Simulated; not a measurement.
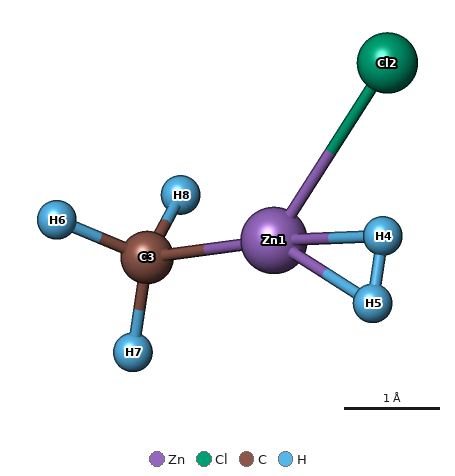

**Figure 1.** The starting structure (ball-and-stick view, seen at a tilt; atoms are numbered from 1 in the order of the input). Sticks mark near contacts. Bond lengths as drawn: Cl–Zn 2.40 Å, C–H 1.08 to 1.10 Å, C–Zn 1.93 Å, H–H 0.72 Å and H–Zn 1.77 to 1.79 Å.

Run report: CH₅ClZn, geometry relaxation (part 1 of 2)

CH₅ClZn, computed with RKS PBE0-D4/def2-TZVP.

The geometry is a transition state displaced along its imaginary mode. The reaction was set up to form Zn1–H5 and Cl2–H4 and to break Zn1–Cl2 and H4–H5 (atoms counted from 1 in the order of the input); sticks are drawn by distance alone. Figures and captions count atoms from 1; the log counts them from 0 in places.

**What the program printed**
```
Functional definition: PBE0
  name "PBE0"
  cite "Adamo & Barone, J. Chem. Phys. 110, 6158 (1999) doi:10.1063/1.478522"
  cite "Perdew, Burke & Ernzerhof, Phys. Rev. Lett. 77, 3865 (1996) doi:10.1103/PhysRevLett.77.3865"
  parent pbe
  parameter a = 0.25
  parameter kappa = 0.804
  parameter beta = 0.06672455060314922
  exchange = (1 - a)*pbe_x(kappa = kappa, mu = beta*pi^2/3) + a*exact_x
  correlation = pbe_c(beta = beta)
1209 factors; their error is unknown
mean field evaluation 1: about -62040.9533 eV, gradient 6.5e1 eV
mean field evaluation 2: about -62031.0661 eV, gradient 1.1e2 eV
mean field evaluation 4: about -62048.9090 eV, gradient 6.2e0 eV
mean field evaluation 8: about -62049.0782 eV, gradient 2.4e-1 eV
mean field evaluation 16: about -62049.0783 eV, gradient 1.8e-5 eV
mean field -62049.07826393 eV, -2280.2615678235 hartree, gradient 1.8e-5 eV, S^2 0.000000; 0 other end points of the search recorded, 0 dependent functions left out
the calculation of the forces begins
reference -62049.07829600 eV, -2280.2615690022 hartree; 29, 29 occupied and 117, 117 virtual orbitals, 1209 factors
relax step   1: F+E_penalty+E_count = -62049.18474761 eV  Δ(F+E_penalty+E_count) = +0.000e0 eV  max|allowed force component| = 2.728e0 eV/Å  Δτ_max = 0.0000 Å  (26 SCF iters, accepted)
these checks for a lower state are left out or cut short: starts, cluster_reference, orbital_swaps, neighbouring_geometries, increment
1209 factors; their error is unknown
mean field -62049.59616323 eV, -2280.2806002717 hartree, gradient 2.0e-5 eV, S^2 0.000000; 0 other end points of the search recorded, 0 dependent functions left out
[... from here on the field's lines of each further geometry are left out, up to the last ...]
relax step   2: F+E_penalty+E_count = -62049.70266324 eV  Δ(F+E_penalty+E_count) = -5.179e-1 eV  max|allowed force component| = 1.054e0 eV/Å  Δτ_max = 0.1933 Å  (30 SCF iters, accepted)
relax step   3: F+E_penalty+E_count = -62049.99497656 eV  Δ(F+E_penalty+E_count) = -2.923e-1 eV  max|allowed force component| = 1.031e0 eV/Å  Δτ_max = 0.1947 Å  (30 SCF iters, accepted)
relax step   4: F+E_penalty+E_count = -62050.26122383 eV  Δ(F+E_penalty+E_count) = -2.662e-1 eV  max|allowed force component| = 5.527e-1 eV/Å  Δτ_max = 0.1949 Å  (30 SCF iters, accepted)
relax step   5: F+E_penalty+E_count = -62050.38408069 eV  Δ(F+E_penalty+E_count) = -1.229e-1 eV  max|allowed force component| = 4.233e-1 eV/Å  Δτ_max = 0.1940 Å  (30 SCF iters, accepted)
relax step   6: F+E_penalty+E_count = -62050.46328500 eV  Δ(F+E_penalty+E_count) = -7.920e-2 eV  max|allowed force component| = 5.164e-1 eV/Å  Δτ_max = 0.1947 Å  (29 SCF iters, accepted)
relax step   7: F+E_penalty+E_count = -62050.51959266 eV  Δ(F+E_penalty+E_count) = -5.631e-2 eV  max|allowed force component| = 2.012e-1 eV/Å  Δτ_max = 0.1926 Å  (29 SCF iters, accepted)
relax step   8: F+E_penalty+E_count = -62050.51877233 eV  Δ(F+E_penalty+E_count) = +8.203e-4 eV  max|allowed force component| = 3.644e-1 eV/Å  Δτ_max = 0.1539 Å  (29 SCF iters, rejected (line search))
relax step   9: F+E_penalty+E_count = -62050.52762627 eV  Δ(F+E_penalty+E_count) = -8.034e-3 eV  max|allowed force component| = 1.092e-1 eV/Å  Δτ_max = 0.0769 Å  (30 SCF iters, accepted)
relax step  10: F+E_penalty+E_count = -62050.52978659 eV  Δ(F+E_penalty+E_count) = -2.160e-3 eV  max|allowed force component| = 4.089e-2 eV/Å  Δτ_max = 0.0877 Å  (31 SCF iters, accepted)
relax step  11: F+E_penalty+E_count = -62050.53020492 eV  Δ(F+E_penalty+E_count) = -4.183e-4 eV  max|allowed force component| = 3.610e-2 eV/Å  Δτ_max = 0.0182 Å  (32 SCF iters, accepted)
relax step  12: F+E_penalty+E_count = -62050.53038971 eV  Δ(F+E_penalty+E_count) = -1.848e-4 eV  max|allowed force component| = 1.991e-3 eV/Å  Δτ_max = 0.0127 Å  (32 SCF iters, accepted)
relax step  13: F+E_penalty+E_count = -62050.53041253 eV  Δ(F+E_penalty+E_count) = -2.282e-5 eV  max|allowed force component| = 2.019e-2 eV/Å  Δτ_max = 0.0109 Å  (31 SCF iters, accepted)
relax step  14: F+E_penalty+E_count = -62050.53046518 eV  Δ(F+E_penalty+E_count) = -5.265e-5 eV  max|allowed force component| = 2.285e-2 eV/Å  Δτ_max = 0.0229 Å  (30 SCF iters, accepted)
relax step  15: F+E_penalty+E_count = -62050.53052253 eV  Δ(F+E_penalty+E_count) = -5.735e-5 eV  max|allowed force component| = 3.290e-2 eV/Å  Δτ_max = 0.0521 Å  (30 SCF iters, accepted)
relax step  16: F+E_penalty+E_count = -62050.53057684 eV  Δ(F+E_penalty+E_count) = -5.431e-5 eV  max|allowed force component| = 1.955e-2 eV/Å  Δτ_max = 0.0077 Å  (22 SCF iters, accepted)
relax step  17: F+E_penalty+E_count = -62050.53066354 eV  Δ(F+E_penalty+E_count) = -8.670e-5 eV  max|allowed force component| = 1.089e-2 eV/Å  Δτ_max = 0.0232 Å  (30 SCF iters, accepted)
relax step  18: F+E_penalty+E_count = -62050.53053753 eV  Δ(F+E_penalty+E_count) = +1.260e-4 eV  max|allowed force component| = 9.377e-2 eV/Å  Δτ_max = 0.0824 Å  (30 SCF iters, rejected (line search))
relax step  19: F+E_penalty+E_count = -62050.53077746 eV  Δ(F+E_penalty+E_count) = -1.139e-4 eV  max|allowed force component| = 4.151e-3 eV/Å  Δτ_max = 0.0377 Å  (29 SCF iters, accepted)
relax step  20: F+E_penalty+E_count = -62050.53005751 eV  Δ(F+E_penalty+E_count) = +7.200e-4 eV  max|allowed force component| = 1.507e-1 eV/Å  Δτ_max = 0.0975 Å  (29 SCF iters, rejected (line search))
relax step  21: F+E_penalty+E_count = -62050.53081901 eV  Δ(F+E_penalty+E_count) = -4.155e-5 eV  max|allowed force component| = 5.556e-3 eV/Å  Δτ_max = 0.0145 Å  (30 SCF iters, accepted)
relax step  22: F+E_penalty+E_count = -62050.53086477 eV  Δ(F+E_penalty+E_count) = -4.576e-5 eV  max|allowed force component| = 2.185e-3 eV/Å  Δτ_max = 0.0151 Å  (30 SCF iters, accepted)
relax step  23: F+E_penalty+E_count = -62050.53083021 eV  Δ(F+E_penalty+E_count) = +3.456e-5 eV  max|allowed force component| = 9.997e-2 eV/Å  Δτ_max = 0.0732 Å  (29 SCF iters, rejected (line search))
relax step  24: F+E_penalty+E_count = -62050.53091831 eV  Δ(F+E_penalty+E_count) = -5.354e-5 eV  max|allowed force component| = 5.368e-2 eV/Å  Δτ_max = 0.0361 Å  (30 SCF iters, accepted)
relax step  25: F+E_penalty+E_count = -62050.53102859 eV  Δ(F+E_penalty+E_count) = -1.103e-4 eV  max|allowed force component| = 5.069e-2 eV/Å  Δτ_max = 0.0360 Å  (30 SCF iters, accepted)
relax step  26: F+E_penalty+E_count = -62050.53091992 eV  Δ(F+E_penalty+E_count) = +1.087e-4 eV  max|allowed force component| = 8.177e-2 eV/Å  Δτ_max = 0.0557 Å  (30 SCF iters, rejected (line search))
relax step  27: F+E_penalty+E_count = -62050.53112355 eV  Δ(F+E_penalty+E_count) = -9.496e-5 eV  max|allowed force component| = 2.963e-2 eV/Å  Δτ_max = 0.0185 Å  (30 SCF iters, accepted)
relax step  28: F+E_penalty+E_count = -62050.53118324 eV  Δ(F+E_penalty+E_count) = -5.969e-5 eV  max|allowed force component| = 3.245e-2 eV/Å  Δτ_max = 0.0223 Å  (31 SCF iters, accepted)
relax step  29: F+E_penalty+E_count = -62050.53123584 eV  Δ(F+E_penalty+E_count) = -5.261e-5 eV  max|allowed force component| = 3.678e-2 eV/Å  Δτ_max = 0.0309 Å  (31 SCF iters, accepted)
relax step  30: F+E_penalty+E_count = -62050.53131173 eV  Δ(F+E_penalty+E_count) = -7.589e-5 eV  max|allowed force component| = 2.867e-2 eV/Å  Δτ_max = 0.0153 Å  (30 SCF iters, accepted)
relax step  31: F+E_penalty+E_count = -62050.53144465 eV  Δ(F+E_penalty+E_count) = -1.329e-4 eV  max|allowed force component| = 1.852e-2 eV/Å  Δτ_max = 0.0384 Å  (29 SCF iters, accepted)
relax step  32: F+E_penalty+E_count = -62050.53133633 eV  Δ(F+E_penalty+E_count) = +1.083e-4 eV  max|allowed force component| = 8.056e-2 eV/Å  Δτ_max = 0.0730 Å  (29 SCF iters, rejected (line search))
relax step  33: F+E_penalty+E_count = -62050.53153325 eV  Δ(F+E_penalty+E_count) = -8.861e-5 eV  max|allowed force component| = 2.233e-2 eV/Å  Δτ_max = 0.0356 Å  (29 SCF iters, accepted)
relax step  34: F+E_penalty+E_count = -62050.53158508 eV  Δ(F+E_penalty+E_count) = -5.183e-5 eV  max|allowed force component| = 3.763e-2 eV/Å  Δτ_max = 0.0383 Å  (29 SCF iters, accepted)
relax step  35: F+E_penalty+E_count = -62050.53164616 eV  Δ(F+E_penalty+E_count) = -6.108e-5 eV  max|allowed force component| = 5.253e-2 eV/Å  Δτ_max = 0.0602 Å  (29 SCF iters, accepted)
relax step  36: F+E_penalty+E_count = -62050.53175110 eV  Δ(F+E_penalty+E_count) = -1.049e-4 eV  max|allowed force component| = 1.895e-2 eV/Å  Δτ_max = 0.0335 Å  (30 SCF iters, accepted)
relax step  37: F+E_penalty+E_count = -62050.53179599 eV  Δ(F+E_penalty+E_count) = -4.489e-5 eV  max|allowed force component| = 8.130e-3 eV/Å  Δτ_max = 0.0071 Å  (31 SCF iters, accepted)
relax step  38: F+E_penalty+E_count = -62050.53180930 eV  Δ(F+E_penalty+E_count) = -1.331e-5 eV  max|allowed force component| = 1.143e-2 eV/Å  Δτ_max = 0.0147 Å  (30 SCF iters, accepted)
relax step  39: F+E_penalty+E_count = -62050.53181965 eV  Δ(F+E_penalty+E_count) = -1.036e-5 eV  max|allowed force component| = 7.560e-3 eV/Å  Δτ_max = 0.0099 Å  (31 SCF iters, accepted)
relax step  40: F+E_penalty+E_count = -62050.53182820 eV  Δ(F+E_penalty+E_count) = -8.541e-6 eV  max|allowed force component| = 7.166e-3 eV/Å  Δτ_max = 0.0151 Å  (30 SCF iters, accepted)
relax step  41: F+E_penalty+E_count = -62050.53183122 eV  Δ(F+E_penalty+E_count) = -3.027e-6 eV  max|allowed force component| = 9.726e-3 eV/Å  Δτ_max = 0.0174 Å  (30 SCF iters, accepted)
relax step  42: F+E_penalty+E_count = -62050.53183310 eV  Δ(F+E_penalty+E_count) = -1.873e-6 eV  max|allowed force component| = 5.954e-3 eV/Å  Δτ_max = 0.0008 Å  (22 SCF iters, accepted)
the calculation of the forces begins
reference -62050.43426489 eV, -2280.3113999397 hartree; 29, 29 occupied and 117, 117 virtual orbitals, 1209 factors
relax step  43: F+E_penalty+E_count = -62050.53183435 eV  Δ(F+E_penalty+E_count) = -1.251e-6 eV  max|allowed force component| = 5.624e-4 eV/Å  Δτ_max = 0.0026 Å  (22 SCF iters, accepted)
1209 factors; their error is unknown
mean field evaluation 320: about -62050.4342 eV, gradient 1.3e-3 eV
```

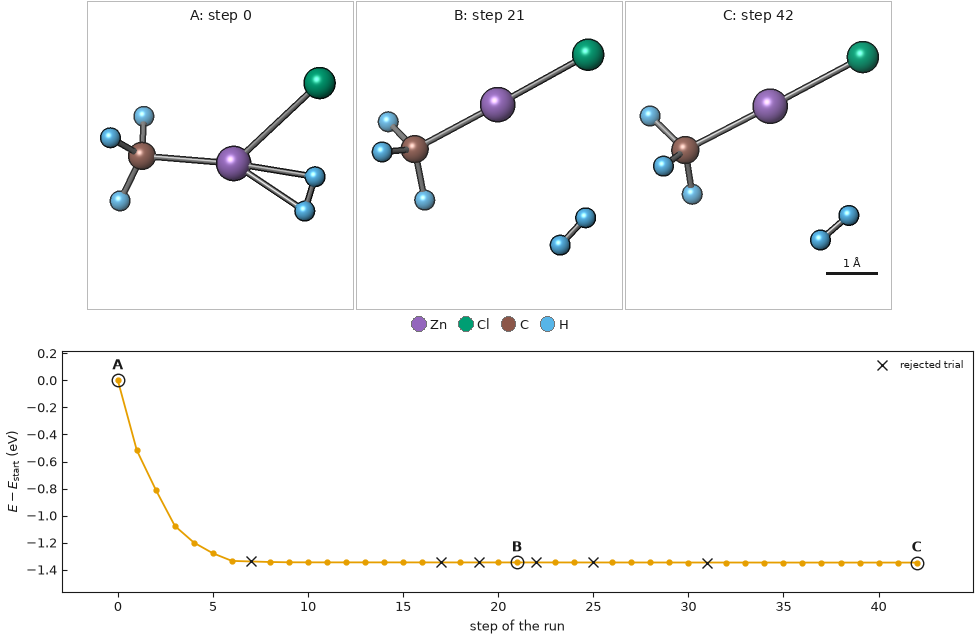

**Figure 2.** Frames of the relaxation (ball-and-stick view, seen at a tilt) above the curves, on which the letters mark them (the first geometry is step 0 here and step 1 in the log).

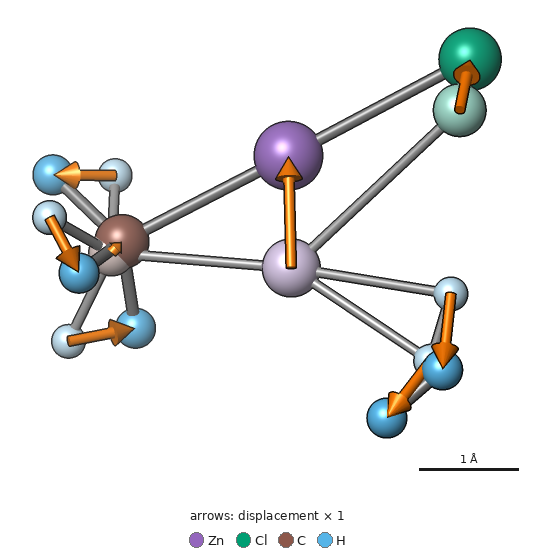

**Figure 3.** Start (faint) and end (solid) with the displacements as orange arrows, at true length (ball-and-stick view, seen at a tilt). The two geometries are laid on each other by the best rigid fit. The atom that moves furthest after the best rigid fit is Zn1 (1.19 Å). By element the largest moves are Zn 1.19 Å, H 0.84 Å, Cl 0.76 Å, C 0.16 Å. Among the contacts that change: Zn1–H5 1.790 → 3.120 Å, Zn1–H4 1.767 → 2.985 Å, Zn1–Cl2 2.403 → 2.111 Å, H4–H5 0.719 → 0.748 Å. Bonds break: Zn1–H4 (1.77 → 2.98 Å), Zn1–H5 (1.79 → 3.12 Å). Among the angles that change: Cl2–Zn1–C3 133.8° → 179.3°, Zn1–C3–H8 104.4° → 110.6°, Zn1–C3–H7 116.2° → 110.2°. After 42 geometry steps the energy has fallen by 1.347 eV. Largest force component: 2.7 eV/Å at the start, 0.00056 eV/Å at the end. The line search rejected the trial steps at points 7, 17, 19, 22, 25, 31 (counted from 0) and went back. (Atoms are counted from 1 in the order of the input.)

```
mean field -62050.43423140 eV, -2280.3113987089 hartree, gradient 2.4e-5 eV, S^2 0.000000; 1 other end points of the search recorded, 0 dependent functions left out
the calculation of the forces begins
reference -62050.43426489 eV, -2280.3113999396 hartree; 29, 29 occupied and 117, 117 virtual orbitals, 1209 factors
Total energy: -62050.53186784 eV, -2280.3149867819 hartree
Atom 0 at    -0.644271     0.536179     0.690157 Å, force    -0.000032    -0.000005    -0.000105 eV/Å
Atom 1 at    -0.504725     1.287662     2.657856 Å, force     0.000021    -0.000006     0.000002 eV/Å
Atom 2 at    -0.793889    -0.141000    -1.105683 Å, force     0.000034    -0.000199    -0.000562 eV/Å
Atom 3 at     2.141100    -0.268237     1.399927 Å, force    -0.000065     0.000129     0.000200 eV/Å
Atom 4 at     2.265517    -0.588956     0.735896 Å, force     0.000079    -0.000145    -0.000165 eV/Å
Atom 5 at    -0.649374    -1.222930    -1.113413 Å, force     0.000045     0.000013     0.000198 eV/Å
Atom 6 at    -0.035723     0.315533    -1.744652 Å, force     0.000016     0.000112     0.000207 eV/Å
Atom 7 at    -1.778535     0.081752    -1.519989 Å, force    -0.000097     0.000101     0.000225 eV/Å
Dipole moment:    -0.003874    -0.191684    -0.471481 e Å
```

**Trajectory as extended XYZ (Å, eV, eV/Å), 43 frames, from step=1 to step=43**
```
8
Properties=species:S:1:pos:R:3:forces:R:3 step=1 energy=-62049.18475
Zn    0.3766    0.0546    0.3139   -1.1086   0.4015   0.7367
Cl   -0.0295    0.8566    2.5420   -0.7827   0.0566  -0.3351
C    -0.7541   -0.2535   -1.2219   -0.1803   0.1612   0.0109
H     1.4937    0.2069    1.6745   -1.0020   0.7187   2.0977
H     1.9533    0.0034    1.1608    2.7277  -1.1637  -2.3717
H    -1.3707   -1.1388   -1.0400    0.1022   0.0451   0.0054
H    -0.2499   -0.3507   -2.1766    0.1191  -0.0358  -0.1088
H    -1.4193    0.6215   -1.2527    0.1246  -0.1835  -0.0350
8
Properties=species:S:1:pos:R:3:forces:R:3 step=2 energy=-62049.70266
Zn    0.2753    0.0992    0.4041   -1.0539   0.4287   0.7782
Cl   -0.1794    0.8821    2.5397   -0.0628  -0.1399  -0.6215
C    -0.7603   -0.2364   -1.1980    0.0690   0.0200  -0.1248
H     1.6153    0.2560    1.6387    0.8230  -0.5227  -0.4565
H     2.0410   -0.1357    1.0592    0.0866   0.3029   0.4276
H    -1.3477   -1.1448   -1.0414    0.0427   0.0231  -0.0182
H    -0.1909   -0.3301   -2.1225   -0.0021   0.0003   0.0389
H    -1.4532    0.6096   -1.2797    0.0975  -0.1123  -0.0237
8
Properties=species:S:1:pos:R:3:forces:R:3 step=3 energy=-62049.99498
Zn    0.1243    0.1565    0.5130   -0.7734  -0.0282  -0.5699
Cl   -0.2488    0.8892    2.4816   -0.2449   0.2834   0.6427
C    -0.7634   -0.2290   -1.1804    0.2629  -0.0373  -0.0146
H     1.7251    0.2127    1.6186    1.0310  -0.7275  -0.9914
H     2.1139   -0.1590    1.0051   -0.2889   0.5256   0.8829
H    -1.3402   -1.1479   -1.0513    0.0092   0.0019  -0.0336
H    -0.1436   -0.3210   -2.0754   -0.0142   0.0279   0.1516
H    -1.4671    0.5984   -1.3110    0.0184  -0.0458  -0.0677
8
Properties=species:S:1:pos:R:3:forces:R:3 step=4 energy=-62050.26122
Zn   -0.0509    0.2130    0.5772   -0.5527   0.0262  -0.2921
Cl   -0.3463    0.9448    2.5634    0.0428   0.0396   0.1350
C    -0.7712   -0.2310   -1.1858    0.1628   0.0365   0.1799
H     1.8646    0.1445    1.5677    0.4244  -0.2441  -0.3467
H     2.2221   -0.1768    0.9657   -0.1141   0.1585   0.2953
H    -1.3401   -1.1576   -1.0804    0.0117  -0.0063  -0.0509
H    -0.0969   -0.3185   -2.0405    0.0329   0.0435   0.2123
H    -1.4811    0.5815   -1.3672   -0.0078  -0.0540  -0.1328
8
Properties=species:S:1:pos:R:3:forces:R:3 step=5 energy=-62050.38408
Zn   -0.2309    0.2685    0.6233   -0.3127  -0.0740  -0.4233
Cl   -0.3317    0.9630    2.6285    0.0177   0.0239   0.0681
C    -0.7892   -0.2299   -1.1919    0.0520   0.1671   0.2820
H     1.9678    0.1211    1.5513    0.0744  -0.0004   0.0576
H     2.2655   -0.1983    0.9426    0.1099  -0.0619  -0.1206
H    -1.3393   -1.1717   -1.1188    0.0397   0.0097  -0.0570
H    -0.0346   -0.3111   -1.9833   -0.0687   0.0761   0.3360
H    -1.5076    0.5583   -1.4516    0.0877  -0.1405  -0.1428
8
Properties=species:S:1:pos:R:3:forces:R:3 step=6 energy=-62050.46328
Zn   -0.4128    0.3214    0.6685   -0.1800  -0.1279  -0.5164
Cl   -0.3584    0.9894    2.6757    0.0170   0.0092   0.0318
C    -0.8218   -0.2187   -1.1779    0.0562   0.2584   0.0534
H     2.0706    0.0824    1.5149    0.0641  -0.0366  -0.0424
H     2.3572   -0.2324    0.8967    0.0166   0.0060   0.0073
H    -1.3349   -1.1861   -1.1536    0.0994   0.0722  -0.0191
H     0.0427   -0.2856   -1.8670   -0.4111   0.1056   0.4629
H    -1.5425    0.5295   -1.5573    0.3378  -0.2870   0.0225
8
Properties=species:S:1:pos:R:3:forces:R:3 step=7 energy=-62050.51959
Zn   -0.5835    0.3766    0.7066   -0.0438  -0.0587  -0.2012
Cl   -0.4814    1.0442    2.7129    0.0123  -0.0208  -0.0586
C    -0.8279   -0.2065   -1.1339    0.0039   0.1690   0.1632
H     2.2267    0.0089    1.4349    0.0062  -0.0420  -0.0965
H     2.3429   -0.2864    0.7545    0.0082   0.0327   0.0820
H    -1.2706   -1.2043   -1.1488    0.0223   0.0105  -0.0208
H     0.1083   -0.2204   -1.6981   -0.0364  -0.0147   0.1173
H    -1.5144    0.4878   -1.6279    0.0273  -0.0760   0.0146
8
Properties=species:S:1:pos:R:3:forces:R:3 step=8 energy=-62050.51877 accepted=F
Zn   -0.6912    0.3990    0.7090    0.0560   0.0228   0.0900
Cl   -0.4344    1.0421    2.7038   -0.0452   0.0040   0.0017
C    -0.8448   -0.1849   -1.1112   -0.1091  -0.2030  -0.0371
H     2.1080   -0.0210    1.3417   -0.1947   0.1652   0.3644
H     2.4792   -0.2932    0.7677    0.2180  -0.1701  -0.3619
H    -1.2429   -1.2000   -1.1628   -0.0201  -0.0300   0.0813
H     0.1443   -0.2004   -1.5701   -0.0003   0.1241  -0.0842
H    -1.5181    0.4585   -1.6779    0.0954   0.0871  -0.0543
8
Properties=species:S:1:pos:R:3:forces:R:3 step=9 energy=-62050.52763
Zn   -0.6319    0.3903    0.7052   -0.0318  -0.0298  -0.1092
Cl   -0.5097    1.0552    2.7072    0.0135  -0.0090  -0.0211
C    -0.8424   -0.1982   -1.1264    0.0013   0.0764   0.0883
H     2.2422   -0.0093    1.4163    0.0024  -0.0138  -0.0291
H     2.4168   -0.3075    0.7521    0.0020   0.0099   0.0230
H    -1.2598   -1.2065   -1.1496    0.0097   0.0069  -0.0093
H     0.1121   -0.1990   -1.6568   -0.0103  -0.0047   0.0501
H    -1.5271    0.4750   -1.6479    0.0132  -0.0359   0.0073
8
Properties=species:S:1:pos:R:3:forces:R:3 step=10 energy=-62050.52979
Zn   -0.7029    0.4061    0.7014    0.0409  -0.0112  -0.0073
Cl   -0.5152    1.0587    2.6996   -0.0149   0.0041   0.0036
C    -0.8623   -0.1895   -1.1220   -0.0284  -0.0331  -0.0194
H     2.2618   -0.0292    1.4086    0.0101  -0.0143  -0.0330
H     2.5037   -0.3163    0.7608   -0.0117   0.0135   0.0309
H    -1.2585   -1.2059   -1.1584   -0.0078  -0.0070   0.0226
H     0.1129   -0.1855   -1.6126   -0.0055   0.0348   0.0147
H    -1.5393    0.4617   -1.6774    0.0174   0.0132  -0.0121
8
Properties=species:S:1:pos:R:3:forces:R:3 step=11 energy=-62050.53021
Zn   -0.6848    0.4039    0.7016   -0.0240   0.0055   0.0019
Cl   -0.5242    1.0627    2.7004    0.0054   0.0002   0.0021
C    -0.8615   -0.1908   -1.1206    0.0361  -0.0007   0.0034
H     2.2511   -0.0314    1.4001   -0.0014   0.0017   0.0045
H     2.4953   -0.3200    0.7551   -0.0004  -0.0021  -0.0054
H    -1.2524   -1.2094   -1.1513    0.0031   0.0067  -0.0050
H     0.1147   -0.1759   -1.6092   -0.0113  -0.0122  -0.0107
H    -1.5380    0.4608   -1.6759   -0.0075   0.0010   0.0092
```

Run time: the PBE0-D4/def2-TZVP run behind this (8 atoms in its input) took 2.2 min on 4 threads of Arm Neoverse N1. The command was `dft run in.yaml --threads 4 --pin off --events-out ev --progress --plain --max-ram 9574MiB`. The host was shared, so the time is rough. The program was a development build.
